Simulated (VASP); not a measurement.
# Zn2Se: phonons from a supercell

Aim: the phonon dispersion and thermal properties of Zn2Se. The cell is invented: it takes the structure of a Materials Project entry for Cu2Se (space group 225 there), with some of its atoms replaced by other elements, volume scaled by an estimate. It may not be a known or stable phase.

Program: VASP 6.6.1. Level of theory: PBE; plane waves and PAW (Se, Zn); invented cell. Results are calculated unless marked as measured.

## 1. The structure

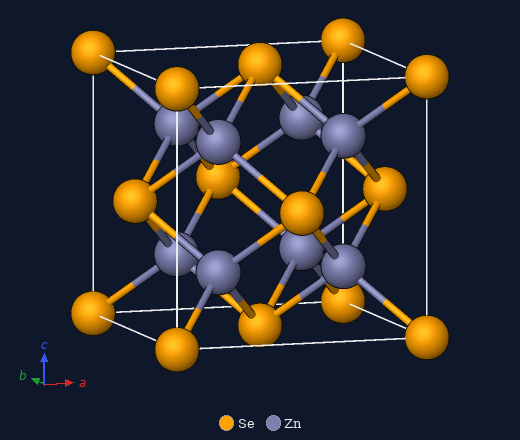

The cell as given, slightly off an axis (selenium orange, zinc blue). This picture shows the conventional cell, with its axes. Some periodic images of atoms are drawn too.

As a file:

```xyz
3
Lattice="0.0000 3.0850 3.0850 3.0850 0.0000 3.0850 3.0850 3.0850 0.0000" Properties=species:S:1:pos:R:3 pbc="T T T"
Se    0.0000    0.0000    0.0000
Zn    4.6276    4.6276    4.6276
Zn    1.5425    1.5425    1.5425
```

## 2. Relax the host

First cell and atoms are relaxed at a raised cutoff, so that later runs start from this functional's own cell.

INCAR reads:

```
SYSTEM = Zn2Se
PREC = Accurate
ENCUT = 360
EDIFF = 1E-06
NELM = 120
ISMEAR = 0
SIGMA = 0.05
LREAL = .FALSE.
ALGO = Normal
GGA = PE
NBANDS = 21
LORBIT = 11
LWAVE = .FALSE.
LCHARG = .FALSE.
KPAR = 4
IBRION = 2
NSW = 40
ISIF = 3
EDIFFG = -0.02
POTIM = 0.4
```

POSCAR reads:

```
Zn2Se
1.0
    0.0000000000      3.0850410000      3.0850410000
    3.0850410000      0.0000000000      3.0850410000
    3.0850410000      3.0850410000      0.0000000000
Se Zn
1 2
Direct
    0.0000000000      0.0000000000      0.0000000000
    0.7500000000      0.7500000000      0.7500000000
    0.2500000000      0.2500000000      0.2500000000
```

KPOINTS reads:

```
Automatic mesh
0
Gamma
5 5 5
0 0 0
```

The projector-augmented-wave data sets are Se and Zn (PBE family, release 64).

Command:

```bash
$ mpirun -np 4 vasp_std
```

The log of the run:

```text
[banner, memory and clock lines left out]
running    4 mpi-ranks, on    1 nodes
 distrk:  each k-point on    1 cores,    4 groups
 distr:  one band on    1 cores,    1 groups

 POSCAR found type information on POSCAR SeZn
 POSCAR found :  2 types and       3 ions
 LDA part: xc-table for (Slater+PW92), standard interpolation
 POSCAR, INCAR and KPOINTS ok, starting setup
 FFT: planning ... GRIDC
 FFT: planning ... GRID_SOFT
 FFT: planning ... GRID
 WAVECAR not read
 entering main loop
       N       E                     dE             d eps       ncg     rms          rms(c)
DAV:   1     0.138112534994E+03    0.13811E+03   -0.11662E+04   420   0.143E+03
DAV:   2     0.314871121377E+01   -0.13496E+03   -0.12954E+03   430   0.288E+02
DAV:   3    -0.540293960903E+01   -0.85517E+01   -0.84169E+01   495   0.757E+01
DAV:   4    -0.552588254307E+01   -0.12294E+00   -0.12289E+00   440   0.899E+00
DAV:   5    -0.552659908073E+01   -0.71654E-03   -0.71643E-03   510   0.621E-01    0.724E+00
DAV:   6    -0.532422889747E+01    0.20237E+00   -0.63920E-01   560   0.186E+01    0.475E+00
DAV:   7    -0.531799269663E+01    0.62362E-02   -0.14587E-01   480   0.349E+00    0.164E+00
DAV:   8    -0.531617245909E+01    0.18202E-02   -0.28397E-03   465   0.591E-01    0.396E-01
DAV:   9    -0.531597940999E+01    0.19305E-03   -0.90158E-04   470   0.193E-01    0.543E-02
DAV:  10    -0.531600442648E+01   -0.25016E-04   -0.73046E-05   470   0.641E-02    0.277E-02
DAV:  11    -0.531600597461E+01   -0.15481E-05   -0.21403E-06   400   0.269E-02    0.756E-03
DAV:  12    -0.531600581236E+01    0.16225E-06   -0.18131E-06   368   0.751E-03
   1 F= -.53160058E+01 E0= -.53132966E+01  d E =-.531601E+01
 curvature:   0.00 expect dE= 0.000E+00 dE for cont linesearch  0.000E+00
 trial: gam= 0.00000 g(F)=  0.220E-44 g(S)=  0.199E+00 ort = 0.000E+00 (trialstep = 0.100E+01)
 search vector abs. value=  0.199E+00
 bond charge predicted
       N       E                     dE             d eps       ncg     rms          rms(c)
DAV:   1    -0.794669869606E+01   -0.26307E+01   -0.35067E+01   475   0.108E+02    0.114E+01
DAV:   2    -0.577530216753E+01    0.21714E+01   -0.68094E+00   465   0.417E+01    0.419E+00
DAV:   3    -0.550295728423E+01    0.27234E+00   -0.26306E-01   529   0.589E+00    0.210E+00
DAV:   4    -0.543640957414E+01    0.66548E-01   -0.41504E-02   463   0.162E+00    0.589E-01
DAV:   5    -0.542966297328E+01    0.67466E-02   -0.45933E-03   622   0.114E+00    0.739E-02
DAV:   6    -0.542987762586E+01   -0.21465E-03   -0.27557E-03   448   0.698E-01    0.515E-02
DAV:   7    -0.542987768810E+01   -0.62235E-07   -0.16153E-04   489   0.181E-01    0.152E-02
DAV:   8    -0.542989269605E+01   -0.15008E-04   -0.31534E-05   455   0.537E-02    0.389E-03
DAV:   9    -0.542989379586E+01   -0.10998E-05   -0.28618E-06   429   0.115E-02    0.232E-03
DAV:  10    -0.542989367688E+01    0.11897E-06   -0.65040E-07   284   0.848E-03
   2 F= -.54298937E+01 E0= -.54271123E+01  d E =-.113888E+00
[...]
3 F= -.54352457E+01 E0= -.54323540E+01  d E =-.119240E+00
 curvature:  -0.52 expect dE=-0.263E-03 dE for cont linesearch -0.263E-03
 ZBRENT: interpolating
 opt :   1.2872  next Energy=    -5.435608 (dE=-0.120E+00)
 bond charge predicted
       N       E                     dE             d eps       ncg     rms          rms(c)
DAV:   1    -0.544889857618E+01   -0.13653E-01   -0.17154E-01   480   0.664E+00    0.836E-01
DAV:   2    -0.543708811386E+01    0.11810E-01   -0.48867E-02   465   0.441E+00    0.276E-01
DAV:   3    -0.543586273175E+01    0.12254E-02   -0.11125E-03   450   0.328E-01    0.141E-01
DAV:   4    -0.543552185951E+01    0.34087E-03   -0.25557E-04   497   0.150E-01    0.399E-02
DAV:   5    -0.543548713345E+01    0.34726E-04   -0.46407E-05   538   0.752E-02    0.711E-03
DAV:   6    -0.543548757137E+01   -0.43792E-06   -0.17398E-05   430   0.379E-02    0.375E-03
DAV:   7    -0.543548710983E+01    0.46154E-06   -0.14356E-06   228   0.204E-02
   4 F= -.54354871E+01 E0= -.54326230E+01  d E =-.119481E+00
 curvature:  -0.71 expect dE=-0.723E-04 dE for cont linesearch -0.723E-04
 trial: gam=-0.02208 g(F)=  0.321E-44 g(S)=  0.102E-03 ort = 0.450E-02 (trialstep = 0.106E+01)
 search vector abs. value=  0.520E-07
 reached required accuracy - stopping structural energy minimisation
```

It took 7.4 s on 4 MPI ranks of AMD EPYC 9R14 (Zen 4), shared host; peak memory 0.52 GiB; 27 s of CPU time.

The logs omit lines about the potential files and the build; timing stands in the text.

Parts of OUTCAR (step 2):

```text
ion  position               nearest neighbor table
   1  0.000  0.000  0.000-   2 2.67   2 2.67   2 2.67   3 2.67   3 2.67   3 2.67   3 2.67   2 2.67

  LATTYP: Found a face centered cubic cell.
 ALAT       =     6.1700820000

 Subroutine GETGRP returns: Found 48 space group operations
 (whereof 48 operations were pure point group operations)

The static configuration has the point symmetry O_h .

 Found     10 irreducible k-points:

   k-points           NKPTS =     10   k-points in BZ     NKDIM =     10   number of bands    NBANDS=     21

   dimension x,y,z NGX =    28 NGY =   28 NGZ =   28
   dimension x,y,z NGXF=    56 NGYF=   56 NGZF=   56

   ENCUT  =  360.0 eV  26.46 Ry    5.14 a.u.   6.75  6.75  6.75*2*pi/ulx,y,z

   NELECT =      30.0000    total number of electrons

 k-points in reciprocal lattice and weights: Automatic mesh
   0.00000000  0.00000000  0.00000000       0.008
   0.20000000  0.00000000  0.00000000       0.064
   0.40000000  0.00000000  0.00000000       0.064
   0.20000000  0.20000000  0.00000000       0.048
   0.40000000  0.20000000  0.00000000       0.192
  -0.40000000  0.20000000  0.00000000       0.192
  -0.20000000  0.20000000  0.00000000       0.096
   0.40000000  0.40000000  0.00000000       0.048
  -0.40000000  0.40000000  0.00000000       0.096
  -0.40000000  0.40000000  0.20000000       0.192

 average (electrostatic) potential at core
       1 -56.7913       2 -37.0253       3 -37.0253

 E-fermi :   3.1004

 k-point     1 :       0.0000    0.0000    0.0000
  band No.  band energies     occupation
    ...
     11      -4.2318      2.00000
     12      -0.7718      2.00000
     13       0.1917      2.00000
     14       0.1917      2.00000
     15       0.1917      2.00000
     16       4.3635      0.00000
     17       4.3635      0.00000
     18       4.3636      0.00000
     19       4.5464      0.00000
     20       9.6687      0.00000
    ...

 k-point     2 :       0.2000    0.0000    0.0000
  band No.  band energies     occupation
    ...
     11      -4.2863      2.00000
     12      -2.1713      2.00000
     13      -0.0691      2.00000
     14      -0.0691      2.00000
     15       0.8120      2.00000
     16       3.4016      0.00000
     17       4.8748      0.00000
     18       4.8748      0.00000
     19       7.0295      0.00000
     20       8.3151      0.00000
    ...

 k-point     3 :       0.4000    0.0000    0.0000
  band No.  band energies     occupation
    ...
     11      -4.4177      2.00000
     12      -3.6932      2.00000
     13      -0.3949      2.00000
     14      -0.3949      2.00000
     15       0.3274      2.00000
     16       5.1505      0.00000
     17       5.1506      0.00000
     18       5.3214      0.00000
     19       7.0748      0.00000
     20       9.1146      0.00000
    ...

  Total        0.0513144      0.0513144      0.0513144      0.0000000     -0.0000000      0.0000000
  in kB        1.2532299      1.2532299      1.2532299      0.0000000     -0.0000000      0.0000000
  external PRESSURE =       1.2532299 kB  Pullay stress =       0.0000000 kB

  energy-cutoff  :      360.00
  volume of cell :       65.60
      direct lattice vectors                 reciprocal lattice vectors
    -0.000000000  3.201078090  3.201078090    -0.156197377  0.156197377  0.156197377
     3.201078090 -0.000000000  3.201078090     0.156197377 -0.156197377  0.156197377
     3.201078090  3.201078090 -0.000000000     0.156197377  0.156197377 -0.156197377

 POSITION                                       TOTAL-FORCE (eV/Angst)
 -----------------------------------------------------------------------------------
      0.00000      0.00000      0.00000         0.000000      0.000000      0.000000
      4.80162      4.80162      4.80162        -0.000000     -0.000000     -0.000000
      1.60054      1.60054      1.60054         0.000000      0.000000      0.000000
 -----------------------------------------------------------------------------------
    total drift:                                0.000000      0.000000      0.000000

  FREE ENERGIE OF THE ION-ELECTRON SYSTEM (eV)
  ---------------------------------------------------
  free  energy   TOTEN  =        -5.4354871098 eV

  energy  without entropy=       -5.4297588862  energy(sigma->0) =       -5.43262300

 reached required accuracy - stopping structural energy minimisation

 total charge
# of ion       s       p       d       tot
------------------------------------------
    1        1.520   2.180   0.050   3.751
    2        0.646   0.241   9.743  10.630
    3        0.646   0.241   9.743  10.630
--------------------------------------------------
tot          2.813   2.662  19.536  25.011

[... 3 further parts left out ...]
```

The k-mesh is coarse for a metal. After so large a change of volume the plane waves of the start cell no longer fit, so the final stress carries a basis-set error. The run keeps the 48 symmetry operations of its start, so it cannot find a distortion of lower symmetry.

The steps of the relaxation:

| step | energy less that of the first step (eV) | largest force (eV/Å) | pressure (GPa) | volume (Å³) |
| --- | --- | --- | --- | --- |
| 1 | 0.0000 | 0.0000 | 6.20 | 58.72 |
| 2 | -0.1139 | 0.0000 | 1.15 | 64.02 |
| 3 | -0.1192 | 0.0000 | -0.28 | 66.00 |
| 4 | -0.1195 | 0.0000 | 0.13 | 65.60 |

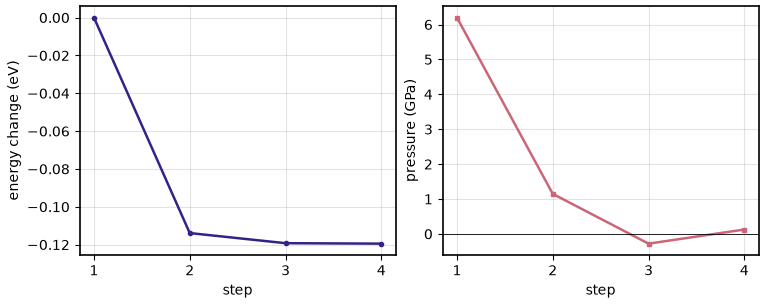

Energy and pressure along the relaxation.

| conventional cell, symmetrised | before | after | change |
| --- | --- | --- | --- |
| a (Å) | 6.170 | 6.402 | +3.8 % |
| b (Å) | 6.170 | 6.402 | +3.8 % |
| c (Å) | 6.170 | 6.402 | +3.8 % |
| volume (Å³/atom) | 19.57 | 21.87 | +11.7 % |

The relaxed structure:

```xyz
3
Lattice="0.0000 3.2011 3.2011 3.2011 0.0000 3.2011 3.2011 3.2011 0.0000" Properties=species:S:1:pos:R:3 pbc="T T T"
Se    0.0000    0.0000    0.0000
Zn    4.8016    4.8016    4.8016
Zn    1.6005    1.6005    1.6005
```

This step gave:

```
electronic steps        : 38
electrons               : 30
free energy (TOTEN)     : -5.435 eV
energy at zero smearing : -5.433 eV
Fermi energy            : 3.100 eV
pressure                : 0.1253 GPa
metallic                : yes
```

The run ended after 4 ionic steps, 0.119 eV below its first step, once forces and stress met EDIFFG = -0.02.

(Continued in part 2 of 3.)

[Lines on the potential files, build, host, timing and source positions are cut from VASP's logs without a mark.]

[Logs are printed without paths, hosts, clocks, repeated set-up lines and the standing remarks that a program may print on its own settings, such as how far it seeks lower states.]

[Hosts, paths, dates, database ids (printed as entryN), source tags and the programs' standing remarks are cut or masked in the printed files.]

[Runs that stopped without an error message from VASP are left out.]
